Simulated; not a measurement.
## Run report: TiPt, single-point calculation

The run: single-point calculation of TiPt (Pm-3m, 2 atoms in the cell). Method and program: DFT PBE, spin-orbit coupling, plane waves, PAW.

The structure derives from an entry of the Crystallography Open Database. It belongs to a series of runs on one base structure; here: volume × 1.05, atoms carried along. Figures and captions count atoms from 1; the log counts them from 0 in places.

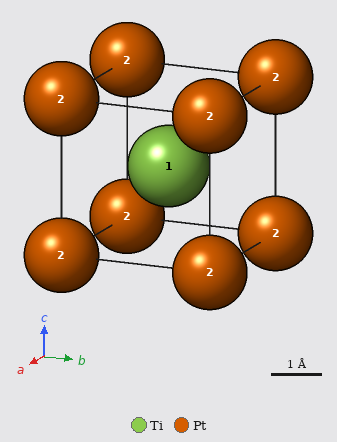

Figure 1. The structure as given in the input (spheres-only view of the cell of the calculation, seen slightly off an axis; atoms are numbered from 1 in the order of the input). An atom can appear more than once, as a periodic image.

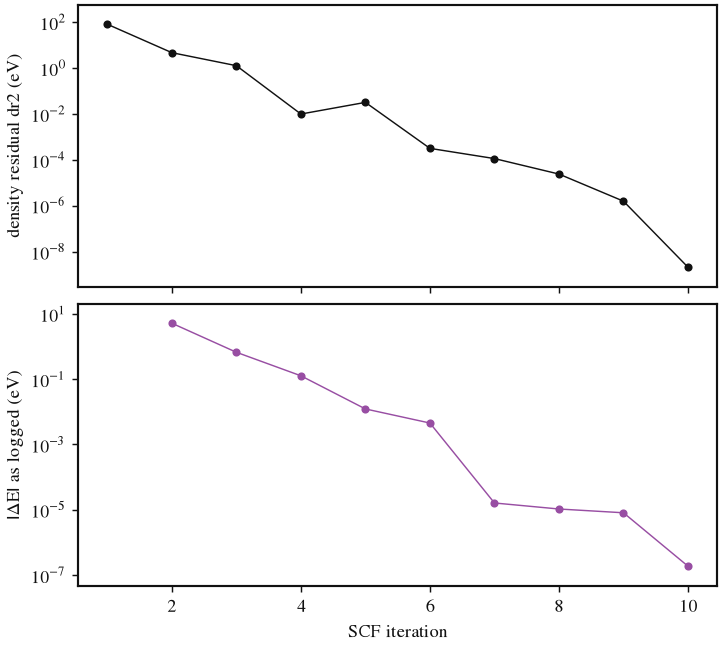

Figure 2. Convergence of the self-consistent field: density residual dr2 and size of the energy change against the SCF iteration. The residual comes down, with one marked jump up, by a factor of about 3, at step 5.

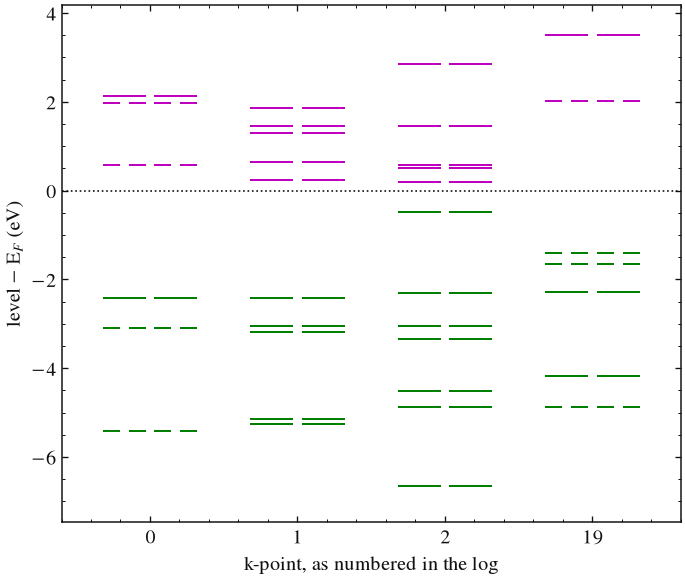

Figure 3. Kohn–Sham levels near the Fermi level (dotted) at the few k-points that the log prints; levels within 0.02 eV of each other stand side by side. The system is metallic on the full mesh.

The input that produced these results follows, with the program's output.

### The input
```yaml
crystal:
  lattice:
    - [3.2443387043, 0.0, 0.0]
    - [0.0, 3.2443387043, 0.0]
    - [0.0, 0.0, 3.2443387043]
  atoms:
    - { symbol: Ti, position: [0.5, 0.5, 0.5] }
    - { symbol: Pt, position: [0.0, 0.0, 0.0] }
basis:
  ecutwfc: 420
  ecutrho_ratio: 4
kpoints:
  mp_grid: { grid: [6, 6, 6] }
hamiltonian:
  xc: pbe
scf:
  occupations: { method: gaussian, width: 0.05 }
output:
  forces: true
  stress: true
  eigenvalues: true
  populations: true
  topological_invariants: true
magnetization:
  noncollinear: true
  spin_orbit: true
```

Command:
```bash
dft run input.yaml --threads 4 --pin off --max-ram 9216MiB --backend cpu --events-out ev --progress --plain --runs-dir out
```

### What the program printed
```
band count auto-derived: 46 (N_el = 30.0; filled up to band 30; 38 without output.topological_invariants, output.pair_interaction, output.eigenstates.de_dk, output.active_space.bands or, under a hybrid functional, output.transmission)
Engine: dft, x86_64-unknown-linux-gnu
Pseudopotentials: kind: paw_fr
Pseudopotential: Ti, paw_fr, valence charge 12, recommended cutoff 420 eV (normal), Ti.paw#standard-fr
Pseudopotential: Pt, paw_fr, valence charge 18, recommended cutoff 420 eV (normal), Pt.paw#standard-fr
Functional definition: PBE
  parameter kappa = 0.804
  parameter beta = 0.06672455060314922
  exchange = pbe_x(kappa = kappa, mu = beta*pi^2/3)
  correlation = pbe_c(beta = beta)
non-collinear run that drives no moment, with spin-orbit: no starting moment large enough to seed its density (crystal.atoms[].spin), no starting occupations that ask for one, no magnetisation constraint and no magnetic field, so the semilocal B_xc is pinned to zero
Crystal: 2 atoms, lattice volume = 34.149 Å³
Basis set: ecut = 420 eV, 691 PW (Γ), exchange–correlation on 48×48×48 points (8 copies of the dense FFT grid, shifted against one another)
Bands: 46, of which v1, the nominal top of the filled ones, is band 30 counted from 1 (29 counted from 0)
Symmetry: 48 space group operations + 48 with time reversal
Magnetic group: BNS 221.93 (UNI 1595), of the structure as read, at distance tolerance 3.2e-5 Å
k-points: 20 of 216
Projection manifold: j_resolved (fully-relativistic pseudo-atomic orbitals)
Non-local potential: Ti, projectors of the file, l = 0: 3, l = 1: 4, l = 2: 6, l = 3: 2
Non-local potential: Pt, projectors of the file, l = 0: 3, l = 1: 4, l = 2: 4, l = 3: 2
PAW form: soft (Blöchl's): semilocal exchange-correlation on the pseudo side does not see the compensation charge
PAW one-centre angular grid: Ti, 590 points (default); XC on 96 Gauss nodes
PAW one-centre angular grid: Pt, 590 points (default); XC on 64 Gauss nodes
Initial density: superposition of atomic densities (chi_scale 0.1, normalization cell, long waves kept (reshape's long-wave potential 0.00 eV rms))
Initial wavefunctions: pseudopotential atomic-orbital guess
Functional: x = pbe(κ = 0.804, μ = 0.2195149727645171), c = pbe(β = 0.06672455060314922)
SCF iter   1: F=—  HF=-15064.751544 eV  |F-HF|=—  |Δ(HF+E_count)|=         —  Δρ=3.57e-1  dr2=7.98e1  dr2_m=0.00e0 (ungated)  ethr=3.10e-3  |M|=0.00e0 ∫|m|=0.00e0 μB  |m|>n=0.0e0 m-floor=0.0e0 τ_xc=0.0e0  β_m=0.30  ⟨swp⟩=5.8  Hψ=1958  notcnv=0  defer=26
preconditioner: auto → none  [metal: Δε(μ)=0.004 eV  Ē_g=7.389 eV  σ=0.050 eV  W_gap=0.04  n_scr=6 (ndim 8)  ℏωp=23.8 eV  f_vac=0.000  D(μ)=8.86/eV (n_scr^D=178)  sad-step TF]
SCF iter   2: F=—  HF=-15059.645620 eV  |F-HF|=—  |Δ(HF+E_count)|=    5.11e0  Δρ=1.06e-1  dr2=4.61e0  dr2_m=0.00e0 (ungated)  ethr=3.10e-3  |M|=0.00e0 ∫|m|=0.00e0 μB  |m|>n=0.0e0 m-floor=0.0e0 τ_xc=0.0e0  β_m=0.27  ⟨swp⟩=2.9  Hψ=950  notcnv=0  defer=176
SCF iter   3: F=—  HF=-15058.984789 eV  |F-HF|=—  |Δ(HF+E_count)|=   6.61e-1  Δρ=5.46e-2  dr2=1.25e0  dr2_m=0.00e0 (ungated)  ethr=3.10e-3  |M|=0.00e0 ∫|m|=0.00e0 μB  |m|>n=0.0e0 m-floor=0.0e0 τ_xc=0.0e0  β_m=0.40  ⟨swp⟩=2.0  Hψ=801  notcnv=0  defer=178
SCF iter   4: F=—  HF=-15058.858490 eV  |F-HF|=—  |Δ(HF+E_count)|=   1.26e-1  Δρ=8.82e-3  dr2=9.78e-3  dr2_m=0.00e0 (ungated)  ethr=3.10e-3  |M|=0.00e0 ∫|m|=0.00e0 μB  |m|>n=0.0e0 m-floor=0.0e0 τ_xc=0.0e0  β_m=0.62  ⟨swp⟩=2.6  Hψ=714  notcnv=0  defer=166
SCF iter   5: F=—  HF=-15058.870732 eV  |F-HF|=—  |Δ(HF+E_count)|=   1.22e-2  Δρ=7.67e-3  dr2=3.15e-2  dr2_m=0.00e0 (ungated)  ethr=3.26e-5  |M|=0.00e0 ∫|m|=0.00e0 μB  |m|>n=0.0e0 m-floor=0.0e0 τ_xc=0.0e0  β_m=0.62  ⟨swp⟩=2.0  Hψ=800  notcnv=0  defer=172
SCF iter   6: F=—  HF=-15058.866212 eV  |F-HF|=—  |Δ(HF+E_count)|=   4.52e-3  Δρ=7.97e-4  dr2=3.12e-4  dr2_m=0.00e0 (ungated)  ethr=3.26e-5  |M|=0.00e0 ∫|m|=0.00e0 μB  |m|>n=0.0e0 m-floor=0.0e0 τ_xc=0.0e0  β_m=0.81  ⟨swp⟩=2.0  Hψ=643  notcnv=0  defer=172
SCF iter   7: F=—  HF=-15058.866196 eV  |F-HF|=—  |Δ(HF+E_count)|=   1.62e-5  Δρ=4.05e-4  dr2=1.12e-4  dr2_m=0.00e0 (ungated)  ethr=1.04e-6  |M|=0.00e0 ∫|m|=0.00e0 μB  |m|>n=0.0e0 m-floor=0.0e0 τ_xc=0.0e0  β_m=0.73  ⟨swp⟩=1.9  Hψ=507  notcnv=0  defer=172
SCF iter   8: F=—  HF=-15058.866185 eV  |F-HF|=—  |Δ(HF+E_count)|=   1.06e-5  Δρ=1.92e-4  dr2=2.37e-5  dr2_m=0.00e0 (ungated)  ethr=3.73e-7  |M|=0.00e0 ∫|m|=0.00e0 μB  |m|>n=0.0e0 m-floor=0.0e0 τ_xc=0.0e0  β_m=0.87  ⟨swp⟩=1.3  Hψ=380  notcnv=0  defer=172
SCF iter   9: F=—  HF=-15058.866177 eV  |F-HF|=—  |Δ(HF+E_count)|=   8.13e-6  Δρ=4.89e-5  dr2=1.56e-6  dr2_m=0.00e0 (ungated)  ethr=7.91e-8  |M|=0.00e0 ∫|m|=0.00e0 μB  |m|>n=0.0e0 m-floor=0.0e0 τ_xc=0.0e0  β_m=0.93  ⟨swp⟩=1.4  Hψ=434  notcnv=0  defer=172
SCF iter  10: F=-15058.866177 eV  HF=-15058.866177 eV  |F-HF|=1.67e-9  |Δ(HF+E_count)|=   1.89e-7  Δρ=1.96e-6  dr2=2.07e-9  dr2_m=0.00e0 (ungated)  ethr=3.33e-10  |M|=0.00e0 ∫|m|=0.00e0 μB  |m|>n=0.0e0 m-floor=0.0e0 τ_xc=0.0e0  ⟨swp⟩=9.4  Hψ=2124  notcnv=0
Converged-ψ floor refinement (derivative, response, wavefunction or occupation consumer): ⟨swp⟩=5.0  Hψ=3181  notcnv=0
SCF 1 converged in 10 iterations: F = -15058.866177 eV  dr2 = 2.07e-9
  greatest PAW one-centre occupation: 1.000 electrons in one spin orbital (limit 2), on the Pt atom at site 1 (counted from 0), in its partial waves of l = 0
NSCF: frozen V_eff on 10 k-points
SCF converged after 10 iterations
Magnetization: |M| = 0.0000 μB,  M = (+0.0000, +0.0000, +0.0000) μB
Absolute magnetization: 0.0000 μB (∫|m|)
  site 0: m = (+0.0000, +0.0000, +0.0000) μB, |m| = 0.0000 μB  (R = 1.16 Å)
  site 1: m = (+0.0000, +0.0000, +0.0000) μB, |m| = 0.0000 μB  (R = 1.16 Å)
Free energy (F): -15058.866177 eV
Harris-Foulkes:  -15058.866177 eV  (|F-HF|=1.67e-9)
Internal energy: -15058.859443 eV  (E = F + TS)
E sigma→0 (E₀):  -15058.862810 eV
Entropy (-TS):   -0.006734 eV (-3.367 meV/atom)
Fermi energy:    17.356355 eV
--- Per-component energies (eV) ---
  E_band       = -367.898617
  E_kinetic    = 906.079221
  E_local      = -2524.541925  (includes V_loc(G=0)·N_el)
  E_nonlocal   = 194.000924
  E_hartree    = 967.383611
  E_xc         = -359.165743
  E_vxc        = -424.645141  (∫ρ·V_xc dr)
  E_paw        = -10527.035073  (= ΣΔE_a)
  E_vpaw       = -453.559570  (= ΣTr[D̂ρ^β])
  E_aug_tail   = 0.000294  (compensation charges beyond the density's cutoff)
  E_ewald      = -3715.580752
  E_smearing   = -0.006734  (= −TS)
  E_closure    = -0.000000  (closes the sum)
  Σ components = -15058.866177   (vs F -15058.866177, Δ=0.00e0)
--- Forces (eV/Å), atoms counted from 1 ---
  atom   1  Ti     0.00000000     0.00000000     0.00000000
  atom   2  Pt    -0.00000000     0.00000000    -0.00000000
  max |Σ_I F_I| component: 1.39e-29 eV/Å
--- Stress (GPa, compression-positive) ---
      -10.342280      -0.000000       0.000000
       -0.000000     -10.342280       0.000000
        0.000000       0.000000     -10.342280
  P = ⅓ Tr σ = -10.3423 GPa (-103.423 kbar)
--- Band table (eV; the first three rows and the last of 20) ---
  k-point 0: bands = ["-81.2383", "-81.2383", "-46.5667", "-46.5667", "-40.3482", "-40.3482", "-31.5752", "-31.5752", "-31.5752", "-31.5752", "-16.9582", "-16.9582", "-16.2931", "-16.2931", "-16.2931", "-16.2931", "8.9984", "8.9984", "11.9366", "11.9366", "11.9366", "11.9366", "14.2613", "14.2613", "14.2613", "14.2613", "14.9367", "14.9367", "17.9263", "17.9263", "17.9263", "17.9263", "19.3179", "19.3179", "19.3179", "19.3179", "19.4949", "19.4949", "23.4452", "23.4452", "24.8757", "24.8757", "24.8757", "24.8757", "31.4246", "31.4246"]
  k-point 1: bands = ["-81.2381", "-81.2381", "-46.5680", "-46.5680", "-40.3457", "-40.3457", "-31.5834", "-31.5834", "-31.5738", "-31.5738", "-16.9677", "-16.9677", "-16.3153", "-16.3153", "-16.2920", "-16.2920", "9.4839", "9.4839", "12.1046", "12.1046", "12.2079", "12.2079", "14.1784", "14.1784", "14.2975", "14.2975", "14.9297", "14.9297", "17.6052", "17.6052", "17.9970", "17.9970", "18.6622", "18.6622", "18.8024", "18.8024", "19.2055", "19.2055", "22.4219", "22.4219", "25.2833", "25.2833", "26.1352", "26.1352", "31.6754", "31.6754"]
  k-point 2: bands = ["-81.2376", "-81.2376", "-46.5705", "-46.5705", "-40.3407", "-40.3407", "-31.5998", "-31.5998", "-31.5711", "-31.5711", "-16.9891", "-16.9891", "-16.3567", "-16.3567", "-16.2898", "-16.2898", "10.6946", "10.6946", "12.4919", "12.4919", "12.8514", "12.8514", "14.0225", "14.0225", "14.3118", "14.3118", "15.0425", "15.0425", "16.8829", "16.8829", "17.5420", "17.5420", "17.8633", "17.8633", "17.9226", "17.9226", "18.8110", "18.8110", "20.2125", "20.2125", "27.8506", "27.8506", "28.8460", "28.8460", "31.0611", "31.0611"]
  k-point 19: bands = ["-81.2355", "-81.2355", "-46.5807", "-46.5807", "-40.3172", "-40.3172", "-31.6205", "-31.6205", "-31.6205", "-31.6205", "-17.0546", "-17.0546", "-16.4000", "-16.4000", "-16.4000", "-16.4000", "12.4856", "12.4856", "12.4856", "12.4856", "13.1838", "13.1838", "15.0695", "15.0695", "15.7009", "15.7009", "15.7009", "15.7009", "15.9420", "15.9420", "15.9420", "15.9420", "19.3834", "19.3834", "19.3834", "19.3834", "20.8568", "20.8568", "24.3728", "24.3728", "25.4037", "25.4037", "25.4037", "25.4037", "25.8910", "25.8910"]
--- Löwdin populations: 2 sites ---
  site symbol       q [e]
     0     Ti     11.6851
     1     Pt     17.9846
  spilling = 0.011011 (of n_electrons = 30.000000)
--- Topological invariants of the lowest 30 bands, as many as the electrons (of this functional, at the state reached) ---
  no Z2 indices: the filled and the empty bands touch
  bands 30 and 31 are not found separated in these cells of the mesh, within one of each symmetry-equivalent set of those that the search began with, neighbours on one line: 4
    smallest gap kept 0 eV, known to 2.0e-4 eV, at k = (0.0000, 0.0000, 0.0000) in reciprocal vectors, cells: 4
  smallest direct gap kept (no minimum is searched for): 0 eV, known to 2.0e-4 eV, at k = (0.0000, 0.0000, 0.0000) in reciprocal vectors
  plane       ν
  k1 = 0      –   in a cell that reaches it, or an image of one, bands 30 and 31 touch: smallest gap kept 0 eV, known to 2.0e-4 eV, at k = (0.0000, 0.0000, 0.0000) in reciprocal vectors
  k1 = 1/2    –   in a cell that reaches it, or an image of one, bands 30 and 31 touch: smallest gap kept 0 eV, known to 2.0e-4 eV, at k = (0.5000, 0.5000, 0.5000) in reciprocal vectors
  k2 = 0      –   in a cell that reaches it, or an image of one, bands 30 and 31 touch: smallest gap kept 0 eV, known to 2.0e-4 eV, at k = (0.0000, 0.0000, 0.0000) in reciprocal vectors
  k2 = 1/2    –   in a cell that reaches it, or an image of one, bands 30 and 31 touch: smallest gap kept 0 eV, known to 2.0e-4 eV, at k = (0.5000, 0.5000, 0.5000) in reciprocal vectors
  k3 = 0      –   in a cell that reaches it, or an image of one, bands 30 and 31 touch: smallest gap kept 0 eV, known to 2.0e-4 eV, at k = (0.0000, 0.0000, 0.0000) in reciprocal vectors
  k3 = 1/2    –   in a cell that reaches it, or an image of one, bands 30 and 31 touch: smallest gap kept 0 eV, known to 2.0e-4 eV, at k = (0.5000, 0.5000, 0.5000) in reciprocal vectors
```

### File populations.tsv
```
# site	symbol	l	j	q
# orbitals = lowdin
# n_electrons = 30.000000
# spilling = 0.011011
0	Ti	0_3S	0.5	1.956551
0	Ti	0_4S	0.5	0.912606
0	Ti	1_3P	0.5	1.999096
0	Ti	1_3P	1.5	3.997636
0	Ti	2_3D	1.5	1.121422
0	Ti	2_3D	2.5	1.697749
1	Pt	0_5S	0.5	1.976055
1	Pt	0_6S	0.5	1.100027
1	Pt	1_5P	0.5	1.998092
1	Pt	1_5P	1.5	3.993283
1	Pt	2_5D	1.5	3.721082
1	Pt	2_5D	2.5	5.196064
```

### Results in brief

| quantity | value |
| --- | --- |
| outcome | converged |
| space group (tolerance 0.01 Å) | Pm-3m (221) |
| electrons treated | 30 |
| free energy | −15058.8662 eV |
| Fermi energy | 17.356 eV |
| gap on the k-point mesh | none (metallic) |
| net moment of the cell | 0.00 μB |
| integrated absolute moment | 0.00 μB |
| pressure | −10.34 GPa |
| largest force (length of the vector) | under 0.001 eV/Å |
| hardware | 4 threads of Intel Xeon @ 2.50GHz (Skylake/Cascade Lake), 189 GiB of memory available, shared host |
| wall time | 65 s (CPU time 3.8 min) |
| peak memory | 0.77 GiB |

The cell is under a tension of 10.3 GPa at this level, so it is not at its equilibrium volume.
